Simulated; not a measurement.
# Geometry relaxation of La$_{3}$Yb$_{2}$LuAl$_{12}$Ni$_{6}$ (part 1 of 5)

- system: La$_{3}$Yb$_{2}$LuAl$_{12}$Ni$_{6}$ (24 atoms in the cell)
- method: DFT PBEsol, scalar-relativistic, plane waves, PAW, spin-polarised

The structure derives from an entry of the Crystallography Open Database. It belongs to a series of runs on one base structure; here: 2 Yb, 3 La, 1 Lu on the 6 sites of Yb, cell and atoms relaxed. Figures and captions count atoms from 1; the log counts them from 0 in places.

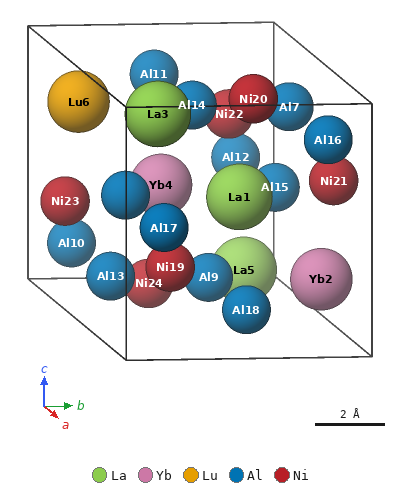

The input geometry (spheres-only view of the cell of the calculation, seen at an oblique angle; atoms are numbered from 1 in the order of the input). An atom can appear more than once, as a periodic image.

**Key numbers**

```json
{"quantity": "outcome", "value": "converged"}
{"quantity": "electrons treated", "value": "250"}
{"quantity": "free energy", "value": "−101586.2178 eV"}
{"quantity": "Fermi energy", "value": "11.468 eV"}
{"quantity": "gap on the k-point mesh", "value": "none (metallic)"}
{"quantity": "net moment of the cell", "value": "0.00 μB"}
{"quantity": "integrated absolute moment", "value": "0.00 μB"}
{"quantity": "final volume", "value": "435.96 Å³"}
{"quantity": "largest force (length of the vector) at the end", "value": "0.007 eV/Å"}
{"quantity": "hardware", "value": "8 threads of AMD EPYC (Zen 5), 32 GiB of memory available, shared host"}
{"quantity": "wall time", "value": "6.3 min (CPU time 49 min)"}
{"quantity": "peak memory", "value": "5.2 GiB"}
```

**Notes**

The electronic state found may not be the lowest one. Warnings of the run: some starting moments were not kept.

**Input file**
```yaml
crystal:
  lattice:
    - [0.0, 0.0, 6.9070692724]
    - [-6.0514116841, -5.1856965134, 0.0]
    - [6.0514116841, -5.1856965134, 0.0]
  atoms:
    - { symbol: La, position: [0.751733704, 0.5598820554, 0.558239504] }
    - { symbol: Yb, position: [0.7488344535, 0.8943408463, 0.2271463514], spin: 1.0 }
    - { symbol: La, position: [0.7516818491, 0.2281208339, 0.890651877] }
    - { symbol: Yb, position: [0.2445796729, 0.4436707425, 0.443943048], spin: -1.0 }
    - { symbol: La, position: [0.2483324861, 0.7786366829, 0.1045557751] }
    - { symbol: Lu, position: [0.2464801458, 0.1071379119, 0.7785875522] }
    - { symbol: Al, position: [0.5504934106, 0.8431478566, 0.8456209686] }
    - { symbol: Al, position: [0.5523332836, 0.1760753405, 0.5062629776] }
    - { symbol: Al, position: [0.5576194709, 0.5119058129, 0.1782069327] }
    - { symbol: Al, position: [0.0539337036, 0.1555745475, 0.1571706399] }
    - { symbol: Al, position: [0.0594525939, 0.4895425927, 0.8217646296] }
    - { symbol: Al, position: [0.0587433044, 0.821600434, 0.4877897363] }
    - { symbol: Al, position: [0.4510429479, 0.1559851284, 0.1537986489] }
    - { symbol: Al, position: [0.4447503345, 0.4911969716, 0.8231166922] }
    - { symbol: Al, position: [0.448116775, 0.8273434707, 0.4942054451] }
    - { symbol: Al, position: [0.9466984379, 0.8432780811, 0.8427218966] }
    - { symbol: Al, position: [0.9475901534, 0.1749241401, 0.5056106092] }
    - { symbol: Al, position: [0.9442959558, 0.5114565024, 0.1749027908] }
    - { symbol: Ni, position: [0.7460799762, 0.2803265895, 0.282845707] }
    - { symbol: Ni, position: [0.7513516684, 0.6164178704, 0.9450772124] }
    - { symbol: Ni, position: [0.7483634106, 0.9444512903, 0.6162159571] }
    - { symbol: Ni, position: [0.2453529614, 0.7194600727, 0.7205678137] }
    - { symbol: Ni, position: [0.2483516164, 0.0515820792, 0.3867665757] }
    - { symbol: Ni, position: [0.2512293502, 0.3904966587, 0.057238565] }
basis:
  ecutwfc: 420
kpoints:
  mp_grid: { grid: [4, 4, 4] }
hamiltonian:
  xc: pbesol
scf:
  occupations: { method: gaussian, width: 0.05 }
  lower_state_search: "off"
output:
  forces: true
  stress: true
  eigenvalues: true
  populations: true
  hubbard: { sites: [{ species: Yb, l: f }] }
  write_density: true
  write_potential: true
  elf: true
  volumetric_format: npy
magnetization:
  spin_polarized: true
relax:
  adjacent_minimum: "off"
  f_tol: 0.03
  max_steps: 45
  cell: { stress_tol: 0.2 }
checkpoint:
  read: start.run
  write: ck
  compress: false
  write_wavefunctions: false
  write_every: 100000
```

Command:
```bash
dft run input.yaml --threads 8 --pin off --max-ram 14336MiB --backend cpu --events-out ev --progress --plain --runs-dir out
```

**Log**
```
La: projections on atomic orbitals take those of the free atom [Kr 4d10] 4f0 5s2 5p6 5d1 6s2, of charge +0.00 (hamiltonian.pseudopotentials.projection_atoms); the dataset's partial waves leave at most 1.9e-5 of an orbital's norm unspanned inside its sphere
Yb: projections on atomic orbitals take those of the free atom [Kr 4d10] 4f14 5s2 5p6 5d0 6s2, of charge +0.00 (hamiltonian.pseudopotentials.projection_atoms); the dataset's partial waves leave at most 1.5e-4 of an orbital's norm unspanned inside its sphere
Lu: projections on atomic orbitals take those of the free atom [Kr 4d10] 4f14 5s2 5p6 5d1 6s2, of charge +0.00 (hamiltonian.pseudopotentials.projection_atoms); the dataset's partial waves leave at most 5.1e-5 of an orbital's norm unspanned inside its sphere
Engine: dft, x86_64-unknown-linux-gnu
Pseudopotentials: kind: paw
Pseudopotential: La, paw, valence charge 11, recommended cutoff 420 eV (normal), La.paw
Pseudopotential: Yb, paw, valence charge 24, recommended cutoff 420 eV (normal), Yb.paw
Pseudopotential: Lu, paw, valence charge 25, recommended cutoff 420 eV (normal), Lu.paw
Pseudopotential: Al, paw, valence charge 3, recommended cutoff 420 eV (normal), Al.paw
Pseudopotential: Ni, paw, valence charge 18, recommended cutoff 420 eV (normal), Ni.paw
Functional definition: PBEsol
  exchange = pbesol_x
  correlation = pbesol_c
Crystal: 24 atoms, lattice volume = 433.499 Å³
Basis set: ecut = 420 eV, 8495 PW (Γ), exchange–correlation on 96×108×108 points (8 copies of the dense FFT grid, shifted against one another)
Bands: 152, of which v1, the nominal top of the filled ones, is band 125 counted from 1 (124 counted from 0)
Symmetry: 1 space group operations
Space group: P1 (ITA 1), of the structure as read, at distance tolerance 7.6e-5 Å
Magnetic group: BNS 1.1 (UNI 1), of the structure as read, at distance tolerance 7.6e-5 Å
k-points: 36 of 64 (time reversal used)
Non-local potential: La, projectors of the file, l = 0: 3, l = 1: 2, l = 2: 2, l = 3: 3
Non-local potential: Yb, projectors of the file, l = 0: 3, l = 1: 2, l = 2: 2, l = 3: 3
Non-local potential: Lu, projectors of the file, l = 0: 3, l = 1: 2, l = 2: 2, l = 3: 3
Non-local potential: Al, projectors of the file, l = 0: 2, l = 1: 2, l = 2: 1
Non-local potential: Ni, projectors of the file, l = 0: 3, l = 1: 2, l = 2: 3, l = 3: 1
PAW form: soft (Blöchl's): semilocal exchange-correlation on the pseudo side does not see the compensation charge
PAW frozen core: La, regenerated for the run's functional, and the local potential with it (the file was generated under x = pbe(κ = 0.804, μ = 0.2195149727645171), c = pbe(β = 0.06672455060314922))
PAW frozen core: Yb, regenerated for the run's functional, and the local potential with it (the file was generated under x = pbe(κ = 0.804, μ = 0.2195149727645171), c = pbe(β = 0.06672455060314922))
PAW frozen core: Lu, regenerated for the run's functional, and the local potential with it (the file was generated under x = pbe(κ = 0.804, μ = 0.2195149727645171), c = pbe(β = 0.06672455060314922))
PAW frozen core: Al, regenerated for the run's functional, and the local potential with it (the file was generated under x = pbe(κ = 0.804, μ = 0.2195149727645171), c = pbe(β = 0.06672455060314922))
PAW frozen core: Ni, regenerated for the run's functional, and the local potential with it (the file was generated under x = pbe(κ = 0.804, μ = 0.2195149727645171), c = pbe(β = 0.06672455060314922))
PAW one-centre angular grid: La, 590 points (default); XC on 64 Gauss nodes
PAW one-centre angular grid: Yb, 590 points (default); XC on 64 Gauss nodes
PAW one-centre angular grid: Lu, 590 points (default); XC on 64 Gauss nodes
PAW one-centre angular grid: Al, 110 points (default); XC on 64 Gauss nodes
PAW one-centre angular grid: Ni, 590 points (default); XC on 64 Gauss nodes
Initial density: read from a saved state, or passed on in memory by an earlier SCF of this step, an earlier step, the calling program or the single point that the run made first
Stability of the state it starts from, as read at its close in the collinear treatment: not read negative (Ritz values of 1 − χ₀K, real part plus size of imaginary part, from 0.77 to 1.1, by its mixing steps under no symmetry); its run was given moments
Starting moments: Σ|m| = 2 μB on 2 of 24 sites; this step starts from the density that it was given
Initial wavefunctions: pseudopotential atomic-orbital guess
Functional: x = pbesol(κ = 0.804, μ = 0.12345679012345678), c = pbesol(β = 0.046)
iter 1 solved again at ethr=9.96e-4 eV; its pass at ethr=3.10e-3 eV (dr2=2.49e0 eV) is discarded
```
